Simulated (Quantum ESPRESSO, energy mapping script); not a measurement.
## Spin model of MnS (Browneite) from collinear orders: run 1 (parallel; cell A, 4 atoms)

Quantum ESPRESSO 7.5; PBE with U = 4 eV on Mn d, ortho-atomic projectors, GBRV potentials.

Each cell gets its own parallel run on the same mesh, so that most of the mesh error cancels in the differences.

The potential files are GBRV's for PBE; pw.x takes the functional from them.

pw.in

```
&control
  calculation = 'scf'
  prefix = 'pw'
  outdir = './tmp/'
  pseudo_dir = './pseudo/'
  verbosity = 'low'
/
&system
  ibrav = 0
  nat = 4
  ntyp = 2
  ecutwfc = 45
  ecutrho = 360
  nbnd = 38
  occupations = 'smearing'
  smearing = 'fd'
  degauss = 0.00367493
  nspin = 2
  starting_magnetization(1) = 0.3000
/
&electrons
  conv_thr = 1.0e-08
  electron_maxstep = 120
  mixing_beta = 0.3
  mixing_mode = 'plain'
/
ATOMIC_SPECIES
  Mn 54.9380 Mn.upf
  S 32.0600 S.upf
CELL_PARAMETERS angstrom
  0.00000000 -2.80000000 -2.80000000
  0.00000000 2.80000000 -2.80000000
  5.60000000 0.00000000 0.00000000
ATOMIC_POSITIONS crystal
  Mn 0.50000000 0.50000000 0.50000000
  Mn 0.00000000 0.00000000 0.00000000
  S 0.00000000 0.50000000 0.75000000
  S 0.50000000 0.00000000 0.25000000
K_POINTS automatic
  5 5 4 0 0 0
HUBBARD {ortho-atomic}
U Mn-3d 4
```

Command:

```
> OMP_NUM_THREADS=1 mpirun -n 4 pw.x -nk 4 -in pw.in > pw.out
```

**Question.** What does this run give for the spin moment in the sphere?

Five parallel spins in a half-filled 3d shell give Mn²⁺ up to 5 μB, less what covalency spreads onto the neighbours. The site moments add up to 8.83 μB, near the cell's 10.00 μB; the rest lies between the atoms. Symmetry leaves 2 kinds of site among the 4 atoms, and equivalent atoms carry values of equal size.

Spin moment in the sphere by atom:

```csv
atom,spin moment in the sphere (μB)
Mn1,4.36
Mn2,4.36
S3,0.05
S4,0.05
```

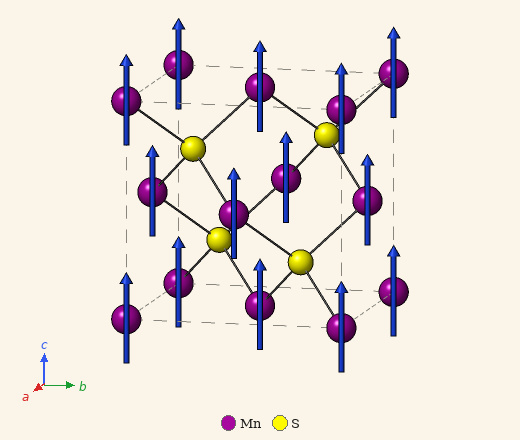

Spin moment in the sphere as arrows, the longest 4.36 μB. Up and down stand for the sign. Arrows give size and sign along the axis of quantisation, drawn up and down the page. Bonds to atoms that aren't drawn are left out. Some periodic images of atoms are drawn too.

Cost of the run (Quantum ESPRESSO's pw.x, SCF, PBE+U, spin-polarised, MnS, 4 atoms, k-mesh 5×5×4, cutoff 612.3 eV): 21 s of wall time on 4 MPI ranks of Arm Neoverse V1, shared host.

[Logs and program files are shortened in this print: banners, set-up blocks, solver, clock and traceback lines can be left out without a mark of their own.]

[Logs are printed without paths, hosts, clocks, repeated set-up lines and the standing remarks that a program may print on its own settings, such as how far it seeks lower states.]

[Hosts, paths, dates, database ids (printed as entryN), source tags and the programs' standing remarks are cut or masked in the printed files.]

[Where a cell is said to come from a database of computed structures, the database is the Materials Project.]
